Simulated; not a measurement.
# ScCuO2: from the listed structure to its properties, part 3 of 4

The task, for ScCuO2: relax cell and atoms and see whether it has a gap, which orbitals make up the states near it and how charge is shared.

DFT r2SCAN, scalar-relativistic, plane waves, PAW. The steps go on from the part before.

## Step 4: Relaxing cell and atoms

File input.yaml:

```yaml
crystal:
  lattice:
    - [1.6079898704, 0.9283733845, 5.6765700427]
    - [-1.6079898704, 0.9283733845, 5.6765700427]
    - [0.0, -1.856746769, 5.6765700427]
  atoms:
    - { symbol: Sc, position: [0.5, 0.5, 0.5] }
    - { symbol: Cu, position: [0.0, 0.0, 0.0] }
    - { symbol: O, position: [0.1069496392, 0.1069496392, 0.1069496392] }
    - { symbol: O, position: [0.8930503608, 0.8930503608, 0.8930503608] }
basis:
  ecutwfc: 500
kpoints:
  mp_grid: { grid: [12, 12, 12] }
hamiltonian:
  xc: r2scan
scf:
  occupations: { method: gaussian, width: 0.02 }
output:
  forces: true
  stress: true
  eigenvalues: true
  write_density: true
  write_potential: true
  elf: true
  volumetric_format: npy
relax:
  adjacent_minimum: "off"
  f_tol: 0.005
  max_steps: 80
  cell: { stress_tol: 0.05 }
```

On the command line:

```bash
dft run input.yaml --threads 1 --pin off --max-ram 2560MiB --backend cpu --events-out ev --progress --plain --runs-dir out
```

The log of the run:

```text
Warning: RAYON_NUM_THREADS=1 ignored (pool sized by the plan → 1); use --threads N
basis.fft_grid_basis auto: the FFT boxes are laid along the combinations [[1, -1, 0], [0, 1, 0], [0, -1, 1]] of the cell's own vectors, 3.216, 5.973 and 3.216 Å long. The dense box has 24×45×24 points. Along the cell's own vectors, as sized, it would have 45×45×45, 3.52 times as many. Of the 12 symmetry operations that the crystal satisfies within crystal.symmetry.tolerance (time reversal apart; of a slab, those that keep its plane) the dense box along the cell's own vectors carries 12, and the one as laid loses 8 of those. basis.fft_grid_basis: typed keeps the cell's own vectors: state it where this run's energies or levels are differenced outside the engine with another run's, or held beside a run that keeps those vectors. Those combinations have planes normal to reciprocal vector 3, as the cell's own vectors have. Each planar average written beside output.write_density, output.write_potential has a row for each plane of the box: 24. The volumetric files lie along those combinations, not along the cell's own vectors: a cube or XSF file states them, and fields.json those of NumPy files.
Engine: dft, x86_64-unknown-linux-gnu
Pseudopotentials: kind: paw
Pseudopotential: Sc, paw, valence charge 11, recommended cutoff 500 eV (meta_gga), Sc.paw
Pseudopotential: Cu, paw, valence charge 19, recommended cutoff 500 eV (meta_gga), Cu.paw
Pseudopotential: O, paw, valence charge 6, recommended cutoff 500 eV (meta_gga), O.paw
Functional definition: r2SCAN
  parameter k0 = 0.174
  parameter k1 = 0.065
  parameter a1 = 4.9479
  exchange = r2scan_x(k0 = k0, k1 = k1, a1 = a1)
  correlation = r2scan_c
Crystal: 4 atoms, lattice volume = 50.844 Å³
Basis set: ecut = 500 eV, 1275 PW (Γ), FFT grids on a1−a2, a2, −a2+a3, exchange–correlation on 96×180×96 points (64 copies of the dense FFT grid, shifted against one another)
Bands: 26, of which v1, the nominal top of the filled ones, is band 21 counted from 1 (20 counted from 0)
Symmetry: 12 space group operations
Space group: R-3m (ITA 166), of the structure as read, at distance tolerance 3.7e-5 Å
k-points: 189 of 1728
Non-local potential: Sc, projectors of the file, l = 0: 3, l = 1: 2, l = 2: 3, l = 3: 1
Non-local potential: Cu, projectors of the file, l = 0: 3, l = 1: 2, l = 2: 3, l = 3: 1
Non-local potential: O, projectors of the file, l = 0: 2, l = 1: 2, l = 2: 1
PAW form: soft (Blöchl's): semilocal exchange-correlation on the pseudo side does not see the compensation charge
PAW frozen core: Sc, regenerated for the run's functional (the file was generated under x = pbe(κ = 0.804, μ = 0.2195149727645171), c = pbe(β = 0.06672455060314922))
PAW frozen core: Cu, regenerated for the run's functional (the file was generated under x = pbe(κ = 0.804, μ = 0.2195149727645171), c = pbe(β = 0.06672455060314922))
PAW frozen core: O, regenerated for the run's functional (the file was generated under x = pbe(κ = 0.804, μ = 0.2195149727645171), c = pbe(β = 0.06672455060314922))
PAW one-centre angular grid: Sc, 590 points (default); XC on 160 Gauss nodes
PAW one-centre angular grid: Cu, 590 points (default); XC on 160 Gauss nodes
PAW one-centre angular grid: O, 302 points (default); XC on 160 Gauss nodes
Initial density: superposition of atomic densities (neutral atoms: chi_scale 0, normalization atom), corrected by the library's trained network
Initial wavefunctions: pseudopotential atomic-orbital guess
Functional: x = r2scan, c = r2scan; τ floored in thin density (d = 2e-4 eV/Å³)
SCF iter   1: F=—  HF=-9914.148262 eV  |F-HF|=—  |Δ(HF+E_count)|=         —  Δρ=2.66e-2  dr2=2.74e-1  dr2_τ=1.54e-1  ethr=1.77e-3  ⟨swp⟩=5.2  Hψ=17678  notcnv=0
preconditioner: auto → none  [insulator: Δε(μ)=2.954 eV  Ē_g=14.512 eV  σ=0.020 eV  W_gap=1.00  n_scr=16 (ndim 8)  ℏωp=29.5 eV  f_vac=0.016  D(μ)=0.00/eV (n_scr^D=0)  ε∞_Penn≈5.1]
SCF iter   2: F=—  HF=-9914.289805 eV  |F-HF|=—  |Δ(HF+E_count)|=   1.42e-1  Δρ=3.90e-2  dr2=5.46e-1  dr2_τ=7.80e-3  ethr=6.53e-4  ⟨swp⟩=2.3  Hψ=11048  notcnv=0  defer=189  recentre
SCF iter   3: F=—  HF=-9914.183372 eV  |F-HF|=—  |Δ(HF+E_count)|=   1.06e-1  Δρ=8.62e-3  dr2=2.34e-2  dr2_τ=7.80e-4  ethr=6.53e-4  ⟨swp⟩=2.6  Hψ=9557  notcnv=0  defer=189
SCF iter   4: F=—  HF=-9914.180298 eV  |F-HF|=—  |Δ(HF+E_count)|=   3.07e-3  Δρ=2.26e-3  dr2=9.52e-4  dr2_τ=1.49e-4  ethr=5.57e-5  ⟨swp⟩=2.0  Hψ=6819  notcnv=0  defer=189
SCF iter   5: F=—  HF=-9914.180449 eV  |F-HF|=—  |Δ(HF+E_count)|=   1.50e-4  Δρ=3.14e-4  dr2=3.04e-5  dr2_τ=5.44e-6  ethr=2.27e-6  ⟨swp⟩=2.3  Hψ=6765  notcnv=0  defer=189
SCF iter   6: F=—  HF=-9914.180454 eV  |F-HF|=—  |Δ(HF+E_count)|=   5.48e-6  Δρ=1.04e-4  dr2=3.63e-6  dr2_τ=6.47e-7  ethr=7.24e-8  ⟨swp⟩=2.0  Hψ=6815  notcnv=0  defer=189
SCF iter   7: F=—  HF=-9914.180455 eV  |F-HF|=—  |Δ(HF+E_count)|=   8.02e-7  Δρ=3.21e-5  dr2=2.79e-7  dr2_τ=4.65e-8  ethr=8.65e-9  ⟨swp⟩=2.0  Hψ=7885  notcnv=0  defer=189
SCF iter   8: F=-9914.180455 eV  HF=-9914.180455 eV  |F-HF|=1.46e-8  |Δ(HF+E_count)|=   2.14e-7  Δρ=8.58e-6  dr2=2.55e-8  dr2_τ=1.08e-9  ethr=2.38e-10  ⟨swp⟩=11.9  Hψ=32475  notcnv=0
SCF 1 converged in 8 iterations: F = -9914.180455 eV  dr2 = 2.55e-8
relax step   1: F+E_penalty+E_count = -9914.18045501 eV  Δ(F+E_penalty+E_count) = +0.000e0 eV  max|allowed force component| = 6.094e-3 eV/Å  Δτ_max = 0.0000 Å  P = -0.001 GPa  Ω = 50.844 Å³  (8 SCF iters, dr2 threshold 1.00e-7 eV, accepted)
Crystal: 4 atoms, lattice volume = 50.842 Å³
Initial density: handed on by an earlier stage of this run
Initial wavefunctions: those handed on with the density
iter 1 solved again at ethr=2.12e-10 eV; its pass at ethr=3.10e-3 eV (dr2=8.91e-8 eV) is discarded
SCF iter   1: F=—  HF=-9914.180458 eV  |F-HF|=—  |Δ(HF+E_count)|=         —  Δρ=1.25e-5  dr2=8.85e-8  dr2_τ=9.88e-7  ethr=2.12e-10  ⟨swp⟩=2.0  Hψ=22992  notcnv=0
preconditioner: auto → none  [insulator: Δε(μ)=2.465 eV  Ē_g=14.214 eV  σ=0.020 eV  W_gap=1.00  n_scr=16 (ndim 8)  ℏωp=29.5 eV  f_vac=0.018  D(μ)=0.00/eV (n_scr^D=0)  ε∞_Penn≈5.3]
SCF iter   2: F=—  HF=-9914.180458 eV  |F-HF|=—  |Δ(HF+E_count)|=   1.60e-7  Δρ=2.09e-5  dr2=1.52e-7  dr2_τ=2.18e-9  ethr=2.11e-10  ⟨swp⟩=2.0  Hψ=8375  notcnv=0
SCF iter   3: F=—  HF=-9914.180458 eV  |F-HF|=—  |Δ(HF+E_count)|=   2.80e-8  Δρ=5.07e-6  dr2=4.98e-9  dr2_τ=9.45e-10  ethr=2.11e-10  ⟨swp⟩=2.0  Hψ=6787  notcnv=0
SCF iter   4: F=-9914.180458 eV  HF=-9914.180458 eV  |F-HF|=8.53e-10  |Δ(HF+E_count)|=   2.04e-9  Δρ=2.47e-6  dr2=7.58e-10  dr2_τ=2.25e-10  ethr=5.53e-12  ⟨swp⟩=6.2  Hψ=24268  notcnv=0
SCF 2 converged in 4 iterations: F = -9914.180458 eV  dr2 = 7.58e-10
relax step   2: F+E_penalty+E_count = -9914.18045790 eV  Δ(F+E_penalty+E_count) = -2.891e-6 eV  max|allowed force component| = 2.806e-3 eV/Å  Δτ_max = 0.0001 Å  P = +0.008 GPa  Ω = 50.842 Å³  energy of the carried Pulay correction = +1.793e-6 eV  (4 SCF iters, dr2 threshold 2.32e-9 eV, accepted)
Initial wavefunctions: pseudopotential atomic-orbital guess (no wavefunctions were taken with the density)
iter 1 solved again at ethr=4.69e-8 eV; its pass at ethr=3.10e-3 eV (dr2=1.97e-5 eV) is discarded
SCF iter   1: F=—  HF=-9914.180458 eV  |F-HF|=—  |Δ(HF+E_count)|=         —  Δρ=2.48e-6  dr2=7.91e-10  dr2_τ=2.79e-10  ethr=4.69e-8  ⟨swp⟩=3.1  Hψ=31540  notcnv=0
eigensolver tolerance schedule: the retry pair's looser diagonalisation over-reported the residual by 24863.43 of it (diagonalisation noise at 0.60 of the residual, at the tolerance the schedule requests for it); recorded, not acted on — ethr = c·dr2/N_el stays at c = 1.0e-1
SCF iter   2: F=—  HF=-9914.180456 eV  |F-HF|=—  |Δ(HF+E_count)|=   1.64e-6  Δρ=1.59e-6  dr2=5.52e-10  dr2_τ=9.07e-11  ethr=1.88e-12  ⟨swp⟩=3.0  Hψ=10583  notcnv=0
SCF iter   3: F=—  HF=-9914.180456 eV  |F-HF|=—  |Δ(HF+E_count)|=  2.09e-10  Δρ=1.04e-6  dr2=3.26e-10  dr2_τ=3.58e-11  ethr=1.31e-12  ⟨swp⟩=2.0  Hψ=7371  notcnv=0
SCF iter   4: F=—  HF=-9914.180456 eV  |F-HF|=—  |Δ(HF+E_count)|=  4.37e-11  Δρ=6.64e-7  dr2=1.45e-10  dr2_τ=7.99e-12  ethr=1.00e-12  ⟨swp⟩=2.0  Hψ=6726  notcnv=0
SCF iter   5: F=-9914.180456 eV  HF=-9914.180456 eV  |F-HF|=9.09e-12  |Δ(HF+E_count)|=  2.00e-11  Δρ=1.27e-7  dr2=5.01e-12  dr2_τ=5.60e-13  ethr=1.00e-12  ⟨swp⟩=4.0  Hψ=21576  notcnv=0
SCF 3 converged in 5 iterations: F = -9914.180456 eV  dr2 = 5.01e-12
relax step   3: F+E_penalty+E_count = -9914.18045618 eV  Δ(F+E_penalty+E_count) = +1.721e-6 eV  max|allowed force component| = 2.805e-3 eV/Å  Δτ_max = 0.0000 Å  P = +0.008 GPa  Ω = 50.842 Å³  stress off target by 3.98e-2 GPa  SCF on the basis re-selected at this cell (its energy is not comparable with the rows above)  (5 SCF iters)
basis re-selected at this cell: Δ(F+E_penalty+E_count) = +1.721e-6 eV, ΔP = -0.000 GPa vs the last step (what re-selecting the basis moved, of the pressure what is left beyond the Pulay correction that the steps carried, after the strain that the cell walked since its last selection, with what the two solves' SCF thresholds leave and, on support functions, any second-order correction that the steps lacked; it is no measure of the basis error at this ecutwfc). This SCF's stress stands 3.98e-2 GPa from its target on what of the cell is left free (relax.cell.stress_tol is 5.00e-2 GPa) and its largest allowed force component is 2.80e-3 eV/Å (relax.f_tol is 5.00e-3 eV/Å): within both
SCF converged after 5 iterations
Free energy (F): -9914.180456 eV
Harris-Foulkes:  -9914.180456 eV  (|F-HF|=9.09e-12)
Internal energy: -9914.180456 eV  (E = F + TS)
E sigma→0 (E₀):  -9914.180456 eV
Fermi energy:    10.654846 eV
--- Per-component energies (eV) ---
  E_band       = -673.052196
  E_kinetic    = 916.375808
  E_local      = -6607.590288  (includes V_loc(G=0)·N_el)
  E_nonlocal   = 572.934414
  E_hartree    = 2791.931975
  E_xc         = -331.906096
  E_vxc        = -478.922064  (∫ρ·V_xc dr)
  E_paw        = -2964.932080  (= ΣΔE_a)
  E_vpaw       = -691.454971  (= ΣTr[D̂ρ^β])
  E_aug_tail   = 0.002090  (compensation charges beyond the density's cutoff)
  E_vtau       = 31.738680  (kinetic-family band-sum trace: ∫τ·v_τ [+ j·A + Jᵃ·Aᵃ] dr)
  E_ewald      = -4290.392797
  E_core_change = -0.603482  (= ΣΔE_core)
  E_smearing   = -0.000000  (= −TS)
  E_closure    = 0.000000  (closes the sum)
  Σ components = -9914.180456   (vs F -9914.180456, Δ=0.00e0)
--- Forces (eV/Å), atoms counted from 1 ---
  atom   1  Sc    -0.00000000     0.00000000    -0.00000000
  atom   2  Cu     0.00000000    -0.00000000    -0.00000000
  atom   3  O     -0.00000000     0.00000000     0.00280467
  atom   4  O     -0.00000000    -0.00000000    -0.00280467
  max |Σ_I F_I| component: 9.25e-18 eV/Å
--- Stress (GPa, compression-positive) ---
       -0.008644       0.000000       0.000000
        0.000000      -0.008644       0.000000
        0.000000       0.000000       0.039835
  P = ⅓ Tr σ = 0.0075 GPa (0.075 kbar)
--- Band table (eV; the first three rows and the last of 189) ---
  k-point 0: bands = ["-105.6220", "-61.6320", "-61.3842", "-61.3842", "-41.4246", "-19.2503", "-18.8611", "-18.8611", "-10.5080", "-9.2180", "2.5651", "4.6581", "4.6581", "6.0176", "6.5910", "7.0014", "7.0014", "8.0162", "8.0162", "8.3911", "8.3911", "12.2596", "13.0996", "13.0996", "14.0052", "16.2682"]
  k-point 1: bands = ["-105.6220", "-61.6320", "-61.3845", "-61.3843", "-41.4205", "-19.2383", "-18.9079", "-18.8682", "-10.4373", "-9.2518", "2.6468", "4.5364", "4.6992", "6.1323", "6.3912", "6.9091", "7.0793", "8.0055", "8.0470", "8.4048", "8.4153", "12.3598", "13.0810", "13.1991", "13.9961", "15.9077"]
  k-point 2: bands = ["-105.6219", "-61.6319", "-61.3852", "-61.3845", "-41.4092", "-19.2063", "-19.0314", "-18.8877", "-10.2480", "-9.3422", "2.8738", "4.3252", "4.8128", "5.8506", "6.3329", "6.6758", "7.2883", "7.9947", "8.1270", "8.4580", "8.4799", "12.6013", "13.0396", "13.4546", "13.9586", "15.5575"]
  k-point 188: bands = ["-105.6220", "-61.6320", "-61.3842", "-61.3842", "-41.4246", "-19.2530", "-18.8611", "-18.8611", "-10.3344", "-9.4376", "3.8256", "4.2955", "4.9035", "4.9035", "6.2626", "6.2626", "6.6648", "8.0205", "8.0205", "9.0238", "9.0238", "13.0708", "13.0708", "13.5824", "13.7267", "15.8498"]
--- Relaxed structure (2 steps of the walk, 2 accepted, 1 SCFs on fresh bases) ---
  F+E_penalty+E_count = -9914.18045618 eV   max|allowed force component| = 2.805e-3 eV/Å   (the final SCF, on the basis selected at the relaxed cell)
  cell:  # Å, volume = 50.8418 Å³
    - [1.6079485581477997, 0.9283495328897022, 5.676575268486678]
    - [-1.6079485581477997, 0.9283495328897022, 5.676575268486678]
    - [-1.9673765044840212e-33, -1.8566990657794045, 5.676575268486678]
  atoms:
    - { symbol: Sc, position: [0.5, 0.5, 0.5] }
    - { symbol: Cu, position: [4.608833812154994e-36, 1.3338040444252502e-36, -5.942637856580244e-36] }
    - { symbol: O, position: [0.10695552359625843, 0.10695552359625843, 0.10695552359625843] }
    - { symbol: O, position: [0.8930444764037416, 0.8930444764037416, 0.8930444764037416] }
```

Run time: 55 s. Hardware: 1 thread of Intel Xeon Platinum 8488C (Sapphire Rapids), shared host; peak memory 0.74 GiB.

Step by step:

| step | E - E(step 1) (eV/cell) | largest force component (eV/Å) | pressure (GPa) | volume (Å³) |
| --- | --- | --- | --- | --- |
| 1 | 0.0000 | 0.0061 | 0.00 | 50.84 |
| 2 | 0.0000 | 0.0028 | 0.01 | 50.84 |
| 3 | 0.0000 | 0.0028 | 0.01 | 50.84 |

Step 1 is the start. Step 3 repeats the geometry before it on a plane-wave basis chosen anew for that cell, so its energy need not be comparable with the rows above.

Lengths and angles in the start's conventional setting:

|  | before | after | change |
| --- | --- | --- | --- |
| a (Å) | 3.216 | 3.216 | 0.0 % |
| b (Å) | 3.216 | 3.216 | 0.0 % |
| c (Å) | 17.030 | 17.030 | 0.0 % |
| volume (Å³/atom) | 12.71 | 12.71 | 0.0 % |
| shortest distance (Å) | 1.821 | 1.821 | 0.0 % |
| space group (0.01 Å) | R-3m | R-3m | same |

The run keeps the 12 symmetry operations of the start, so it could not have lowered the symmetry.

The maps below are laid out on this run's own conventional cell (a, b, c = 3.216, 3.216, 17.030 Å).

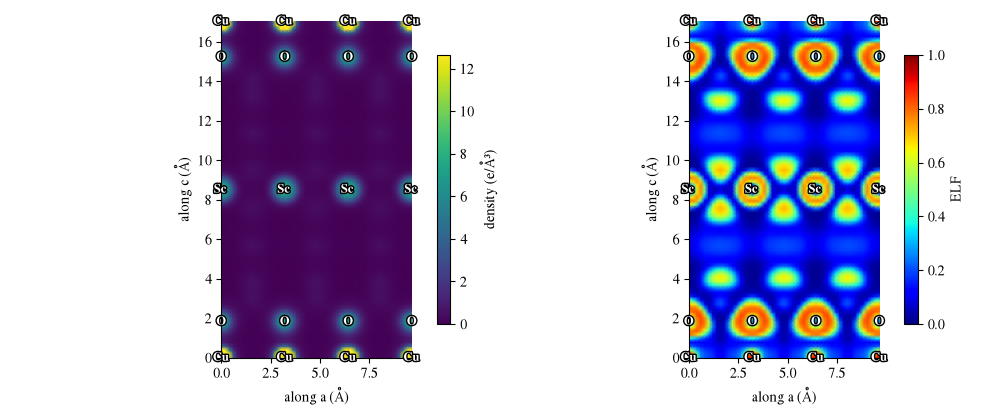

Density (left) and ELF (right) in a lattice plane of the grid's cell (edges 3.22 and 17.03 Å, at 0.000 of the third edge), which holds Sc and Cu and O. Only atoms in the plane are labelled; the density scale stops at 12.64 e/Å³. Both are smooth fields of the valence electrons: close to the nuclei they are not physical.

Maxima of ELF outside the ion cores: 0.84 in the shell around O, 0.6 Å from O; 0.84 beside O, off the lines to its neighbours, 0.6 Å from O.

(Part 3 of 4 ends here.)
